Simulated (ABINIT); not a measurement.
# Hubbard response calculation of MnSe (part 1 of 4)

- system: MnSe (Fm-3m, 2 atoms in the cell)
- method: Kohn-Sham DFT of a periodic cell, LDA-Teter, DFT+U, JTH PAW LDA v2.0, spin-polarised (ABINIT 10.8.3)

The structure derives from a Materials Project entry.

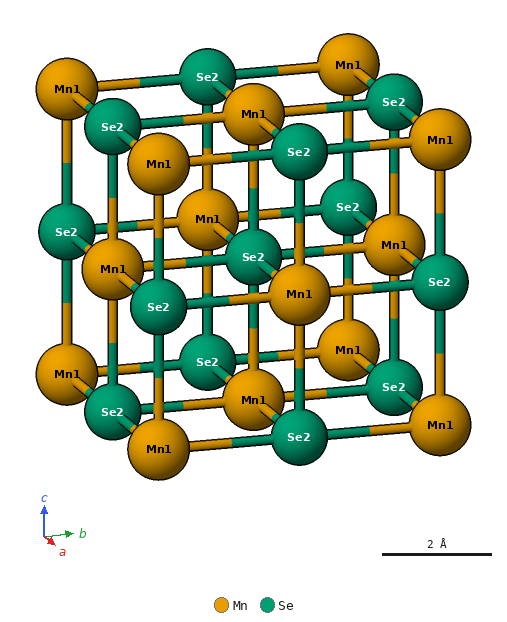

*The structure as given in the input (ball-and-stick view of the cell 4 times as large as that of the calculation, set on its symmetry axes, seen slightly off an axis; atoms are numbered from 1 in the order of the input). An atom can appear more than once, as a periodic image.*

Input
```
# Datasets
ndtset 4

# Pseudopotentials
pp_dirpath "./"
pseudos "Mn.LDA_PW-JTH.xml, Se.LDA_PW-JTH.xml"

# Structure
structure "poscar:POSCAR"
natom 2

# Plane-wave basis
ecut 22.0
pawecutdg 44.0

# k points
kptopt 2
ngkpt 4 4 4
nshiftk 1
shiftk 0.0 0.0 0.0

# Exchange and correlation
ixc 1

# Bands and occupations
nband 16
occopt 3
tsmear 0.05 eV

# Spin
nsppol 2
spinat
     0.0000000000     0.0000000000     4.0000000000
     0.0000000000     0.0000000000     0.0000000000
nsym 1

# DFT+U
usepawu 1
lpawu 2 -1
upawu 4.0 0.0 eV
jpawu 0.0 0.0 eV
dmatpuopt 2

# SCF cycle
nstep 120
tolvrs 1.0e-9

# Output
prteig 0
prtebands 0
prtden 0
prtwf 0

# Linear response
irdwfk 1
macro_uj 1
pawujat 1
pawujv1 -0.15 eV
pawujv2 -0.05 eV
pawujv3 0.05 eV
pawujv4 0.15 eV
```

File POSCAR
```
MnSe
1.0
    0.0000000000      2.7342916492      2.7342916492
    2.7342916492      0.0000000000      2.7342916492
    2.7342916492      2.7342916492      0.0000000000
Mn Se
1 1
Direct
    0.0000000000      0.0000000000      0.0000000000  Mn
    0.5000000000      0.5000000000      0.5000000000  Se
```

File gs.abi
```
# Pseudopotentials
pp_dirpath "./"
pseudos "Mn.LDA_PW-JTH.xml, Se.LDA_PW-JTH.xml"

# Structure
structure "poscar:POSCAR"
natom 2

# Plane-wave basis
ecut 22.0
pawecutdg 44.0

# k points
kptopt 2
ngkpt 4 4 4
nshiftk 1
shiftk 0.0 0.0 0.0

# Exchange and correlation
ixc 1

# Bands and occupations
nband 16
occopt 3
tsmear 0.05 eV

# Spin
nsppol 2
spinat
     0.0000000000     0.0000000000     4.0000000000
     0.0000000000     0.0000000000     0.0000000000
nsym 1

# DFT+U
usepawu 1
lpawu 2 -1
upawu 4.0 0.0 eV
jpawu 0.0 0.0 eV
dmatpuopt 2

# SCF cycle
nstep 120
tolvrs 1.0e-9

# Output
prteig 0
prtebands 0
prtden 0
```

Hardware: 1 thread of Arm Neoverse V1, 112 GiB of memory available, shared host.

Command:
```bash
abinit gs.abi > log 2>&1
ln -s gso_WFK runi_DS1_WFK
ln -s gso_WFK runi_DS2_WFK
ln -s gso_WFK runi_DS3_WFK
ln -s gso_WFK runi_DS4_WFK
abinit run.abi > log 2>&1
lruj runo_DS1_LRUJ.nc runo_DS2_LRUJ.nc runo_DS3_LRUJ.nc runo_DS4_LRUJ.nc > lruj.log 2>&1
```

The program's output
```
.Version 10.8.3 of ABINIT
 DATASET    1 : space group P1 (#  1); Bravais aP (primitive triclinic)
================================================================================
 Values of the parameters that define the memory need for DATASET  1.
     intxc =       0    ionmov =       0      iscf =      17    lmnmax =      18
     lnmax =       6     mgfft =      32  mpssoang =       3    mqgrid =    3001
     natom =       2  nloc_mem =       2    nspden =       2   nspinor =       1
    nsppol =       2      nsym =       1    n1xccc =       1    ntypat =       2
    occopt =       3   xclevel =       1
       mpw =        1363          nfft =       32768          nkpt =          36
 PAW method is used; the additional fine FFT grid is defined by:
   mgfftf=        45    nfftf =     91125
================================================================================
================================================================================

 DATASET    2 : space group P1 (#  1); Bravais aP (primitive triclinic)
================================================================================
 Values of the parameters that define the memory need for DATASET  2.
     intxc =       0    ionmov =       0      iscf =      17    lmnmax =      18
     lnmax =       6     mgfft =      32  mpssoang =       3    mqgrid =    3001
     natom =       2  nloc_mem =       2    nspden =       2   nspinor =       1
    nsppol =       2      nsym =       1    n1xccc =       1    ntypat =       2
    occopt =       3   xclevel =       1
       mpw =        1363          nfft =       32768          nkpt =          36
 PAW method is used; the additional fine FFT grid is defined by:
   mgfftf=        45    nfftf =     91125
================================================================================
================================================================================

 DATASET    3 : space group P1 (#  1); Bravais aP (primitive triclinic)
================================================================================
 Values of the parameters that define the memory need for DATASET  3.
     intxc =       0    ionmov =       0      iscf =      17    lmnmax =      18
     lnmax =       6     mgfft =      32  mpssoang =       3    mqgrid =    3001
     natom =       2  nloc_mem =       2    nspden =       2   nspinor =       1
    nsppol =       2      nsym =       1    n1xccc =       1    ntypat =       2
    occopt =       3   xclevel =       1
       mpw =        1363          nfft =       32768          nkpt =          36
 PAW method is used; the additional fine FFT grid is defined by:
   mgfftf=        45    nfftf =     91125
================================================================================
================================================================================

 DATASET    4 : space group P1 (#  1); Bravais aP (primitive triclinic)
================================================================================
 Values of the parameters that define the memory need for DATASET  4.
     intxc =       0    ionmov =       0      iscf =      17    lmnmax =      18
     lnmax =       6     mgfft =      32  mpssoang =       3    mqgrid =    3001
     natom =       2  nloc_mem =       2    nspden =       2   nspinor =       1
    nsppol =       2      nsym =       1    n1xccc =       1    ntypat =       2
    occopt =       3   xclevel =       1
       mpw =        1363          nfft =       32768          nkpt =          36
 PAW method is used; the additional fine FFT grid is defined by:
   mgfftf=        45    nfftf =     91125
================================================================================
================================================================================

--------------------------------------------------------------------------------
------------- Echo of variables that govern the present computation ------------
--------------------------------------------------------------------------------
 -outvars: echo values of preprocessed input variables --------
            acell      1.0000000000E+00  1.0000000000E+00  1.0000000000E+00 Bohr
              amu      5.49380500E+01  7.89600000E+01
         atvshift1      -0.00551   -0.00551   -0.00551   -0.00551   -0.00551
                        -0.00551   -0.00551   -0.00551   -0.00551   -0.00551
                         0.00000    0.00000    0.00000    0.00000    0.00000
                         0.00000    0.00000    0.00000    0.00000    0.00000
         atvshift2      -0.00184   -0.00184   -0.00184   -0.00184   -0.00184
                        -0.00184   -0.00184   -0.00184   -0.00184   -0.00184
                         0.00000    0.00000    0.00000    0.00000    0.00000
                         0.00000    0.00000    0.00000    0.00000    0.00000
         atvshift3       0.00184    0.00184    0.00184    0.00184    0.00184
                         0.00184    0.00184    0.00184    0.00184    0.00184
                         0.00000    0.00000    0.00000    0.00000    0.00000
                         0.00000    0.00000    0.00000    0.00000    0.00000
         atvshift4       0.00551    0.00551    0.00551    0.00551    0.00551
                         0.00551    0.00551    0.00551    0.00551    0.00551
                         0.00000    0.00000    0.00000    0.00000    0.00000
                         0.00000    0.00000    0.00000    0.00000    0.00000
           diemix      4.50000000E-01
             ecut      2.20000000E+01 Hartree
           irdwfk           1
           jdtset        1    2    3    4
           kptopt           2
         kptrlatt        4    0    0      0    4    0      0    0    4
          kptrlen      2.92293187E+01
            lpawu           2      -1
         macro_uj        1
            natom           2
            nband          16
        natvshift        5
           ndtset           4
            ngfft          32      32      32
          ngfftdg          45      45      45
             nkpt          36
           nspden           2
           nsppol           2
            nstep         120
             nsym           1
           ntypat           2
           occopt           3
        pawecutdg      4.40000000E+01 Hartree
           pawujv1    -5.5123983263E-03 Hartree
           pawujv2    -1.8374661088E-03 Hartree
           pawujv3     1.8374661088E-03 Hartree
           pawujv4     5.5123983263E-03 Hartree
           prtden           0
        prtebands           0
           prteig           0
            prtwf           0
            rprim      0.0000000000E+00  5.1670623653E+00  5.1670623653E+00
                       5.1670623653E+00  0.0000000000E+00  5.1670623653E+00
                       5.1670623653E+00  5.1670623653E+00  0.0000000000E+00
          spgroup           1
           spinat      0.0000000000E+00  0.0000000000E+00  4.0000000000E+00
                       0.0000000000E+00  0.0000000000E+00  0.0000000000E+00
           tolvrs      1.00000000E-09
           tsmear      1.83746611E-03 Hartree
            typat      1  2
            upawu      1.46997289E-01  0.00000000E+00 Hartree
          usepawu           1
           useylm           1
           xangst      0.0000000000E+00  0.0000000000E+00  0.0000000000E+00
                       2.7342916492E+00  2.7342916492E+00  2.7342916492E+00
            xcart      0.0000000000E+00  0.0000000000E+00  0.0000000000E+00
                       5.1670623653E+00  5.1670623653E+00  5.1670623653E+00
             xred      0.0000000000E+00  0.0000000000E+00  0.0000000000E+00
                       5.0000000000E-01  5.0000000000E-01  5.0000000000E-01
            znucl       25.00000   34.00000

================================================================================

 chkinp: Checking input parameters for consistency, jdtset=   1.

 chkinp: Checking input parameters for consistency, jdtset=   2.

 chkinp: Checking input parameters for consistency, jdtset=   3.

 chkinp: Checking input parameters for consistency, jdtset=   4.

================================================================================
== DATASET  1 ==================================================================

--- !DatasetInfo
iteration_state: {dtset: 1, }
dimensions: {natom: 2, nkpt: 36, mband: 16, nsppol: 2, nspinor: 1, nspden: 2, mpw: 1363, }
cutoff_energies: {ecut:  22.0, pawecutdg:  44.0, }
electrons: {nelect:   2.10000000E+01, charge:   0.00000000E+00, occopt:   3.00000000E+00, tsmear:   1.83746611E-03, }
meta: {optdriver: 0, ionmov: 0, optcell: 0, iscf: 17, paral_kgb: 0, }
...

 Exchange-correlation functional for the present dataset will be:
  LDA: new Teter (4/93) with spin-polarized option - ixc=1
  S. Goedecker, M. Teter, J. Huetter, PRB 54, 1703 (1996)

 Real(R)+Recip(G) space primitive vectors, cartesian coordinates (Bohr,Bohr^-1):
 R(1)=  0.0000000  5.1670624  5.1670624  G(1)= -0.0967668  0.0967668  0.0967668
 R(2)=  5.1670624  0.0000000  5.1670624  G(2)=  0.0967668 -0.0967668  0.0967668
 R(3)=  5.1670624  5.1670624  0.0000000  G(3)=  0.0967668  0.0967668 -0.0967668
 Unit cell volume ucvol=  2.7590598E+02 bohr^3
 Angles (23,13,12)=  6.00000000E+01  6.00000000E+01  6.00000000E+01 degrees

 Coarse grid specifications (used for wave-functions):

 getcut: wavevector=  0.0000  0.0000  0.0000  ngfft=  32  32  32
         ecut(hartree)=     22.000   => boxcut(ratio)=   2.07403

 Fine grid specifications (used for densities):

 getcut: wavevector=  0.0000  0.0000  0.0000  ngfft=  45  45  45
         ecut(hartree)=     44.000   => boxcut(ratio)=   2.01652

--- Pseudopotential description ------------------------------------------------
- pspini: atom type   1  psp file is ./Mn.LDA_PW-JTH.xml
 Pseudopotential format is: paw10
 basis_size (lnmax)=  6 (lmn_size= 18), orbitals=   0   0   1   1   2   2
 Spheres core radius: rc_sph= 2.11191681
 Shapefunction is SIN type: shapef(r)=[sin(pi*r/rshp)/(pi*r/rshp)]**2
 Radius for shape functions =  1.80270168
 Compensation charge density is not taken into account in XC energy/potential

- pspini: atom type   2  psp file is ./Se.LDA_PW-JTH.xml
 Pseudopotential format is: paw10
 basis_size (lnmax)=  4 (lmn_size=  8), orbitals=   0   0   1   1
 Spheres core radius: rc_sph= 2.21132333
 Shapefunction is BESSEL type: shapef(r,l)=aa(1,l)*jl(q(1,l)*r)+aa(2,l)*jl(q(2,l)*r)
 Radius for shape functions =  2.00656599
 Compensation charge density is not taken into account in XC energy/potential

   1.26043600E+03                                ecore*ucvol(ha*bohr**3)
--------------------------------------------------------------------------------

-inwffil : will read wavefunctions from disk file runi_DS1_WFK

 ******************************************
 DFT+U Method used: FLL
 ******************************************

================================================================================

--- !BeginCycle
iteration_state: {dtset: 1, }
solver: {iscf: 17, nstep: 120, nline: 4, wfoptalg: 10, }
tolerances: {tolvrs: 1.00E-09, }
...

     iter   Etot(hartree)      deltaE(h)  residm     nres2   difmagsph maxmagsph
 ETOT  1  -114.57908677052    -1.146E+02 2.241E-04 6.010E-03 4.426E+00 4.426E+00
 ETOT  2  -114.57907427090     1.250E-05 1.796E-04 4.960E-04 5.627E-04 4.425E+00
 ETOT  3  -114.57907361697     6.539E-07 4.375E-05 1.804E-04 1.487E-04 4.425E+00
 ETOT  4  -114.57907322628     3.907E-07 1.324E-04 6.177E-06 1.500E-04 4.425E+00
 ETOT  5  -114.57907326266    -3.638E-08 3.192E-05 2.319E-06 1.256E-04 4.425E+00
 ETOT  6  -114.57907327100    -8.344E-09 9.551E-05 2.635E-07 5.916E-05 4.425E+00
 ETOT  7  -114.57907327272    -1.718E-09 2.251E-05 8.415E-08 3.966E-05 4.425E+00
 ETOT  8  -114.57907327310    -3.811E-10 6.708E-05 1.282E-08 2.150E-05 4.425E+00
 ETOT  9  -114.57907327309     7.176E-12 1.556E-05 3.439E-09 3.126E-06 4.425E+00
 ETOT 10  -114.57907327309     4.391E-12 4.619E-05 9.835E-11 8.597E-07 4.425E+00

 At SCF step   10       nres2   =  9.84E-11 < tolvrs=  1.00E-09 =>converged.
```
